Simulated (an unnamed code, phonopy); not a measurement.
## ZrC: pressure against volume, fitted and tested on a withheld row

The database entry behind the starting cell differs from later determinations by our own check (an axis about 0.7 % long against later determinations), so it need not match the best structure at ambient conditions.

System: ZrC, 1 Zr and 1 C in the cell, space group Fm-3m. From the study “Grüneisen parameters and expansion of ZrC (Fm-3m)”.

Method: DFT PBEsol, scalar-relativistic, plane waves, PAW (unnamed code). Settings shared by all rows: cutoff 420 eV.

Results; the value marked ? is withheld:

```tsv
volume (Å³/atom)	pressure (GPa)
12.34	7.64
12.531	?
12.722	0.00
12.912	-3.41
13.103	-6.57
13.358	-10.43
```

Q: What pressure should the row at volume = 12.531 Å³/atom hold? Fit a suitable law to the other rows.

**Law.** The bulk modulus is B = −dP/d ln V, and it changes with volume, so the pressure is fitted as a parabola in u = ln(V/12.912). In symbols, P = c0 + c1 u + c2 u², with pressure in GPa.

**Fit.** Least squares on 5 rows gives c0 = -3.405, c1 = -222.657 and c2 = 465.772.

```tsv
volume (Å³/atom)	u	computed	fit	computed − fit
12.34	-0.045311	7.64	7.640	0.000
12.722	-0.014824	0.00	-0.002	0.002
12.912	0	-3.41	-3.405	-0.005
13.103	0.014684	-6.57	-6.574	0.004
13.358	0.033958	-10.43	-10.429	-0.001
```

At V = 12.912, where u = 0, the slope gives B = −dP/d ln V = 223 GPa. The fit crosses zero pressure at u = -0.0148, V = 12.72 Å³/atom.

**Prediction.** At volume = 12.531 Å³/atom, u = -0.029952, so the law predicts 3.682 GPa. The computed value is 3.68 GPa, within one unit of its last digit of the prediction. The row lies between fitted rows, so this is an interpolation. The miss is of the size of the rounding of the printed values.

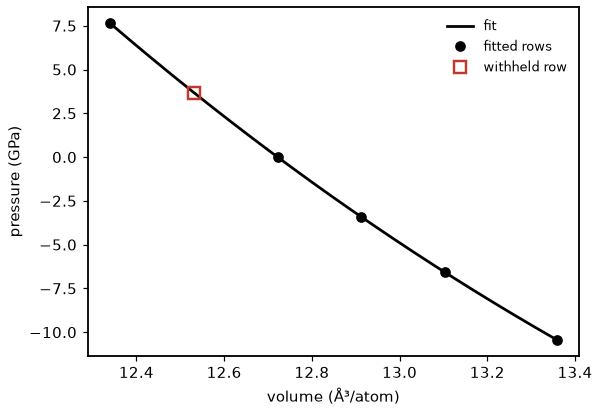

The rows, the fitted law and the withheld row.

Wall times in the study that this comes from, which may hold more runs than are used here (unnamed code, PBEsol, ZrC, 2 atoms, cutoff 420 eV), all on 4 threads of Arm Neoverse V1, shared host:

| run | k-mesh | q-mesh | runs | wall time |
| --- | --- | --- | --- | --- |
| SCF | 6×6×6 | – | 1 | 0.34 s |
| cell relaxation | 8×8×8 | – | 1 | 1.6 s |
| cell relaxation | 16×16×16 | – | 2 | 1.9 to 3.1 s each |
| DFPT phonons | 16×16×16 | 4×4×4 | 6 | 4 to 4.1 min each |
| SCF | 16×16×16 | – | 5 | 0.79 to 0.86 s each |

[Logs are printed without paths, hosts, clocks, repeated set-up lines and the standing remarks that a program may print on its own settings, such as how far it seeks lower states.]

[Hosts, paths, dates, database ids (printed as entryN), source tags and the programs' standing remarks are cut or masked in the printed files.]

[A step with changed settings may run another functional than the one named; its input shows which.]
